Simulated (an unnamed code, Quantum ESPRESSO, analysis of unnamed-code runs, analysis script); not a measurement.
## Where Al_i (4-fold void) puts its levels in AlP (F-43m) (Quantum ESPRESSO)

At which Fermi levels does Al_i (4-fold void) in AlP (F-43m) change its charge? Model: a cell of 54 host atoms with 1 Al put in.

Main program and level: Quantum ESPRESSO 7.5; Quantum ESPRESSO plane-wave DFT, PBEsol, GBRV 1.5 PBEsol potentials.

## Step 1: The starting structure

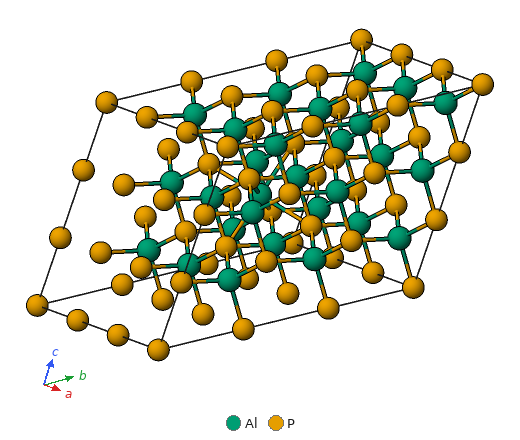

The starting structure, seen slightly off an axis (aluminium teal, phosphorus orange). Bonds to atoms that aren't drawn are left out. Some periodic images of atoms are drawn too.

The cell holds 55 atoms: 28 Al and 27 P. Its edges and angles: a = 11.598 Å, b = 11.598 Å, c = 11.598 Å, α = 60.0°, β = 60.0°, γ = 60.0°. It derives from AlP (space group F-43m). Nearest the centre at fractional (0.250, 0.917, 0.250): Al55 at 0.00 Å, Al21 at 2.37 Å, Al19 at 2.37 Å, Al3 at 2.37 Å, Al33 at 2.37 Å, P20 at 2.73 Å, P4 at 2.73 Å, P34 at 2.73 Å.

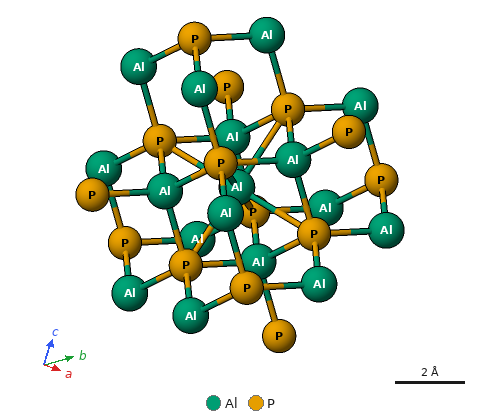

The atoms within 5 Å of the centre.

Structure file:

```xyz
55
Lattice="0.0000 8.2014 8.2014 8.2014 0.0000 8.2014 8.2014 8.2014 0.0000" Properties=species:S:1:pos:R:3 pbc="T T T"
Al    0.0000    0.0000    0.0000
P     1.3669    1.3669    1.3669
Al    2.7338    2.7338    0.0000
P     4.1007    4.1007    1.3669
Al    5.4676    5.4676    0.0000
P     6.8345    6.8345    1.3669
Al    2.7338    0.0000    2.7338
P     4.1007    1.3669    4.1007
Al    5.4676    2.7338    2.7338
P     6.8345    4.1007    4.1007
Al    8.2014    5.4676    2.7338
P     9.5683    6.8345    4.1007
Al    5.4676    0.0000    5.4676
P     6.8345    1.3669    6.8345
Al    8.2014    2.7338    5.4676
P     9.5683    4.1007    6.8345
Al   10.9352    5.4676    5.4676
P    12.3020    6.8345    6.8345
Al    0.0000    2.7338    2.7338
P     1.3669    4.1007    4.1007
Al    2.7338    5.4676    2.7338
P     4.1007    6.8345    4.1007
Al    5.4676    8.2014    2.7338
P     6.8345    9.5683    4.1007
Al    2.7338    2.7338    5.4676
P     4.1007    4.1007    6.8345
Al    5.4676    5.4676    5.4676
P     6.8345    6.8345    6.8345
Al    8.2014    8.2014    5.4676
P     9.5683    9.5683    6.8345
Al    5.4676    2.7338    8.2014
P     6.8345    4.1007    9.5683
Al    8.2014    5.4676    8.2014
P     9.5683    6.8345    9.5683
Al   10.9352    8.2014    8.2014
P    12.3020    9.5683    9.5683
Al    0.0000    5.4676    5.4676
P     1.3669    6.8345    6.8345
Al    2.7338    8.2014    5.4676
P     4.1007    9.5683    6.8345
Al    5.4676   10.9352    5.4676
P     6.8345   12.3020    6.8345
Al    2.7338    5.4676    8.2014
P     4.1007    6.8345    9.5683
Al    5.4676    8.2014    8.2014
P     6.8345    9.5683    9.5683
Al    8.2014   10.9352    8.2014
P     9.5683   12.3020    9.5683
Al    5.4676    5.4676   10.9352
P     6.8345    6.8345   12.3020
Al    8.2014    8.2014   10.9352
P     9.5683    9.5683   12.3020
Al   10.9352   10.9352   10.9352
P    12.3020   12.3020   12.3020
Al    9.5683    4.1007    9.5683
```

Known beforehand: the electronic dielectric constant, 8.58, and the static one, 10.80, from a response run on this crystal (DFPT, PBEsol, ph.x of Quantum ESPRESSO) at that run's own cell.

The cell's shortest repeat is 11.6 Å.

## Step 2: Quantum ESPRESSO: the charge states

Each charge needs its own total energy at its own relaxed structure. Quantum ESPRESSO starts from the structures that the unnamed code relaxed in the same cell. A uniform background keeps charged cells neutral.

Method: Quantum ESPRESSO plane-wave DFT, PBEsol, GBRV 1.5 PBEsol potentials. One state in full; the table below says how the others differ.

pw.in reads:

```
&CONTROL
  calculation = 'relax'
  prefix = 'pwscf'
  outdir = './tmp'
  pseudo_dir = './pseudo'
  tprnfor = .true.
  disk_io = 'low'
  nstep = 70
  forc_conv_thr = 0.00078
  etot_conv_thr = 0.0001
/
&SYSTEM
  ibrav = 0
  nat = 55
  ntyp = 2
  ecutwfc = 40
  ecutrho = 324
  nbnd = 113
  occupations = 'fixed'
  tot_charge = 1
  nosym = .true.
/
&ELECTRONS
  conv_thr = 6d-08
  electron_maxstep = 100
  mixing_beta = 0.5
/
&IONS
  ion_dynamics = 'bfgs'
/
ATOMIC_SPECIES
Al    26.9815 al_pbesol_v1.uspp.F.UPF
P     30.9738 p_pbesol_v1.5.uspp.F.UPF
CELL_PARAMETERS angstrom
   0.0000000000    8.2013632410    8.2013632410
   8.2013632410    0.0000000000    8.2013632410
   8.2013632410    8.2013632410    0.0000000000
ATOMIC_POSITIONS crystal
Al    -0.0001600718   -0.0008203271    0.0003274585
P      0.0856332469    0.0811977453    0.0862568359
Al    -0.0226968196    0.0067750931    0.3402941528
P      0.0829084981    0.0811607365    0.4148902089
[... 11 atom lines left out ...]
P      0.0857539537    0.7524551558    0.4148450674
[... 2 atom lines left out ...]
Al     0.3398271542    0.0065371837   -0.0215761539
P      0.4145043505    0.0812091179    0.0835396751
Al     0.3385120040    0.0053849853    0.3389809586
[... 10 atom lines left out ...]
P      0.4144365139    0.7523512378    0.0863046444
Al     0.3400476808    0.6439366303    0.3403838267
P      0.4144088011    0.7497456828    0.4148304465
[... 2 atom lines left out ...]
Al     0.6668833798   -0.0003865104    0.0002680720
[... 17 atom lines left out ...]
Al     0.2480805213    0.9146584356    0.2494816823
K_POINTS crystal
1
0.25 0.25 0.25 1.0
```

pp_potential.in reads:

```
&INPUTPP
  prefix = 'pwscf'
  outdir = './tmp'
  filplot = 'potential.dat'
  plot_num = 11
/
&PLOT
  nfile = 1
  filepp(1) = 'potential.dat'
  iflag = 3
  output_format = 6
  fileout = 'potential.cube'
/
```

The run is started by

```console
> OMP_NUM_THREADS=1 mpirun -n 4 pw.x -in pw.in > pw.out
> OMP_NUM_THREADS=1 mpirun -n 4 pp.x -in pp_potential.in > pp_potential.out
```

The log of the run:

```text
[shortened: banners, details of potentials and solvers, and blank lines are left out]
     bravais-lattice index     =            0
     lattice parameter (alat)  =      21.9179  a.u.
     unit-cell volume          =    7445.3435 (a.u.)^3
     number of atoms/cell      =           55
     number of atomic types    =            2
     number of electrons       =       218.00
     number of Kohn-Sham states=          113
     kinetic-energy cutoff     =      40.0000  Ry
     charge density cutoff     =     324.0000  Ry
     scf convergence threshold =      6.0E-08
     mixing beta               =       0.5000
     number of iterations used =            8  plain     mixing
     energy convergence thresh.=      1.0E-04
     force convergence thresh. =      7.8E-04
     Exchange-correlation= SLA  PW   PSX  PSC
                           (   1   4  10   8   0   0   0)
     nstep                     =           70
     crystal axes: (cart. coord. in units of alat)
               a(1) = (   0.000000   0.707107   0.707107 )
               a(2) = (   0.707107   0.000000   0.707107 )
               a(3) = (   0.707107   0.707107   0.000000 )
     PseudoPot. # 1 for Al read from file:
     al_pbesol_v1.uspp.F.UPF
     Pseudo is Ultrasoft + core correction, Zval =  3.0
[...]
PseudoPot. # 2 for P  read from file:
     p_pbesol_v1.5.uspp.F.UPF
     Pseudo is Ultrasoft + core correction, Zval =  5.0
[...]
atomic species   valence    mass     pseudopotential
     Al                3.00    26.98150     Al( 1.00)
     P                 5.00    30.97380     P ( 1.00)
     No symmetry found
     site n.     atom                  positions (alat units)
         1        Al     tau(   1) = (  -0.0003485   0.0001184  -0.0006932  )
[...]
number of k points=     1
                       cart. coord. in units 2pi/alat
        k(    1) = (   0.1767767   0.1767767   0.1767767), wk =   2.0000000
     Dense  grid:   733645 G-vectors     FFT dimensions: ( 125, 125, 125)
     Smooth grid:   254491 G-vectors     FFT dimensions: (  90,  90,  90)
     starting charge     218.9299, renormalised to     218.0000
     Self-consistent Calculation
     iteration #  1     ecut=    40.00 Ry     beta= 0.50
     total energy              =    -606.29439643 Ry
     estimated scf accuracy    <       2.62984802 Ry
     iteration #  2     ecut=    40.00 Ry     beta= 0.50
[...]
total energy              =    -606.70586801 Ry
     estimated scf accuracy    <       0.00000056 Ry
     iteration # 11     ecut=    40.00 Ry     beta= 0.50
[...]
k = 0.1768 0.1768 0.1768 ( 31782 PWs)   bands (ev):
    -6.5044  -5.8994  -5.6087  -5.4670  -5.4656  -5.3043  -5.2243  -5.2241
[...]
highest occupied, lowest unoccupied level (ev):     5.9389    7.0302
!    total energy              =    -606.70586807 Ry
     estimated scf accuracy    <       0.00000005 Ry
[...]
convergence has been achieved in  11 iterations
     Forces acting on atoms (cartesian axes, Ry/au):
     atom    1 type  1   force =     0.00015071    0.00021795    0.00003979
[...]
Total force =     0.002444     Total SCF correction =     0.000431
[...]
bfgs converged in   1 scf cycles and   0 bfgs steps
[...]
End of BFGS Geometry Optimization
     Final energy             =    -606.7058680749 Ry
[...]
ATOMIC_POSITIONS (crystal)
Al              -0.0001600718       -0.0008203271        0.0003274585
[...]
JOB DONE.
```

Run time: 59 s. Hardware: 4 MPI ranks of AMD EPYC 9R14 (Zen 4), shared host; peak memory 3.8 GiB; 3.9 min of CPU time.

The runs, on 4 MPI ranks of AMD EPYC 9R14 (Zen 4), shared host:

```tsv
charge	moment held (μB)	k-points	occupations	outcome	force calls	largest force component (eV/Å)	time
+1	no spin	one point at (¼, ¼, ¼)	fixed	converged	1	0.015	59 s
+1	no spin	2×2×2 shifted by half a step	fixed	converged	1	0.21	2.7 min
+3	no spin	one point at (¼, ¼, ¼)	fixed	converged	3	0.015	2.2 min
+3	no spin	2×2×2 shifted by half a step	fixed	converged	1	0.17	3 min
+2	1	one point at (¼, ¼, ¼)	fixed	converged	2	0.015	2.5 min
+2	1	2×2×2 shifted by half a step	fixed	converged	1	0.19	5.7 min
0	1	one point at (¼, ¼, ¼)	fixed	converged	1	0.017	2 min
0	1	2×2×2 shifted by half a step	fixed	converged	1	0.19	5.8 min
```

## Step 3: Corrections and levels

A charged cell interacts with its periodic copies and the background. The energy of a point charge, screened by the host's static dielectric constant, removes the leading part. The potential at far atoms (Gaussian weight of 0.7 Å), less the host's and less the model's, gives a shift, which enters times the charge.

The host is the defect-free supercell at the same k-points; band edges come from the unit cell, dense mesh. Chemical potentials: Al (fcc) and P (black phosphorus), in the same program.

Quantum ESPRESSO, by state, in eV:

```tsv
charge	moment (μB)	energy over the host, electrons at the valence top	point-charge term	shift at far sites	its spread	correction
+1	0	-89.213	0.186	0.129	0.032	0.315
+3	0	-91.405	1.677	0.082	0.034	1.923
+2	1	-90.386	0.745	0.105	0.032	0.954
0	1	-87.174	0.000	0.181	0.041	0.000
```

Potentials at atomic sites for charge +1, some of the atoms:

```tsv
atom	distance from the model charge, at the starting site (Å)	potential less the host's (eV)	point-charge model (eV)
Al21	2.521	-0.183	-0.172
Al33	2.583	-0.231	-0.161
P16	2.694	-0.113	-0.140
P4	2.702	-0.058	-0.139
Al51	4.535	0.202	0.028
Al1	4.536	0.196	0.028
Al15	4.538	0.194	0.028
Al17	4.547	0.199	0.028
P18	4.737	0.236	0.034
P24	4.863	-0.017	0.038
Al29	5.944	0.135	0.052
Al27	5.945	0.139	0.052
P36	6.108	0.191	0.059
P38	6.109	0.191	0.059
P54	6.112	0.188	0.059
P42	6.118	0.180	0.059
Al13	7.098	0.272	0.065
Al43	7.102	0.245	0.077
```

Levels between the charges obtained, the lowest state of each, in eV from the valence top:

```tsv
level	corrected	uncorrected
(+3/+2)	0.051	1.020
(+2/+1)	0.533	1.172
(+1/0)	1.724	2.039
```

Limit set by the element alone; other compounds of these elements are not counted. Chemical potentials from the elements' reference states: Al 0.00 eV, P -1.14 eV. Formation energy by charge state (Al-rich; gap 1.45 eV):

```tsv
charge	at valence top (eV)	at conduction bottom (eV)	correction included (eV)
+3	1.20	5.55	1.92
+2	1.25	4.15	0.95
+1	1.78	3.23	0.31
0	3.51	3.51	0.00
```

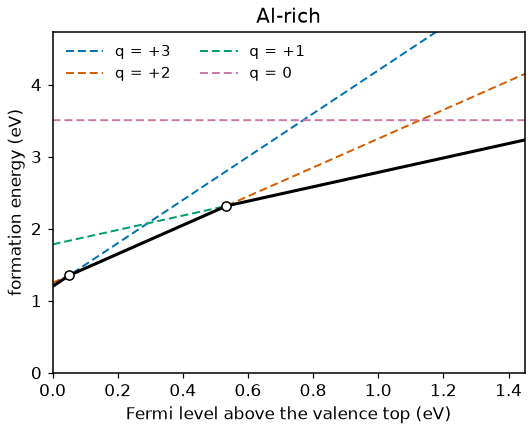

Formation energy against Fermi level; the thick line follows the lowest charge state and circles mark the transition levels.

Limit set by the element alone; other compounds of these elements are not counted. Chemical potentials from the elements' reference states: P 0.00 eV, Al -1.14 eV. Formation energy by charge state (P-rich; gap 1.45 eV):

```tsv
charge	at valence top (eV)	at conduction bottom (eV)	correction included (eV)
+3	2.34	6.69	1.92
+2	2.39	5.29	0.95
+1	2.92	4.37	0.31
0	4.65	4.65	0.00
```

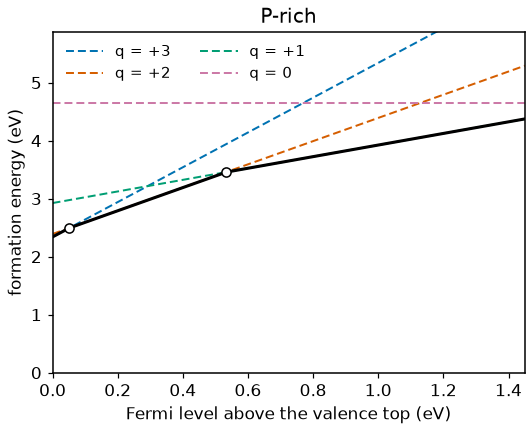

Formation energy against Fermi level; the thick line follows the lowest charge state and circles mark the transition levels.

## Step 4: Summary of results

| Item | Value |
| --- | --- |
| gap of the host | 1.45 eV |
| level (plus 2/plus 1) | 0.53 eV above the valence top |
| formation energy at charge plus 3, Fermi level at the valence top, the exchanged atoms from their elements | 1.20 eV |
| formation energy at charge plus 2, Fermi level at the valence top, the exchanged atoms from their elements | 1.25 eV |
| formation energy at charge plus 1, Fermi level at the valence top, the exchanged atoms from their elements | 1.78 eV |

What this shows: With Quantum ESPRESSO, Al_i (4-fold void) has (+2/+1) at 0.53 eV above the valence top and, in doubt (see the remarks), (+3/+2) at 0.05 eV, in a gap of 1.45 eV (charges 0 to +3 were run). The largest correction, 1.923 eV at charge +3, is 1.677 eV from the point charge and 0.246 eV from the shift. Of the steps between neighbouring charges, (+1/0) (1.72 eV) lies outside the gap. Where such a step puts a carrier into a host band, it costs more at these k-points than at the band edge (no band-filling term is applied), and its value means little; where the carrier stays bound, the too small gap or a large relaxation puts the step outside. (+3/+2) lies within 0.15 eV of a band edge, inside the error of the method. At charge 0 the highest filled level, taken at these k-points, reaches the height of the host's conduction bottom or passes it, so a bound state there is at best a resonance with the band. The potential shift scatters over the far sites; times the charge that is up to 0.10 eV, a measure of how far the corrections hold. At the relaxations' single k-point the defect-free supercell missed the unit cell's energy by 0.09 eV an atom, so the energies were taken again on a 2×2×2 mesh, where forces reach 0.21 eV/Å: the structures are not quite minima there. Limits: PBEsol makes the gap too small and tends to spread out bound carriers; force components of up to 0.21 eV/Å remain in a run at the final settings.

[Logs are printed without paths, hosts, clocks, repeated set-up lines and the standing remarks that a program may print on its own settings, such as how far it seeks lower states.]

[Hosts, paths, dates, database ids (printed as entryN), source tags and the programs' standing remarks are cut or masked in the printed files.]

[Where a table of states has a column of steps, it counts the stored structures, which are thinned; the runs took as many ionic steps or more.]

[For some hosts the program warned that the k-mesh of the response run may be too coarse for force constants and the static dielectric constant; such warnings are not shown here.]
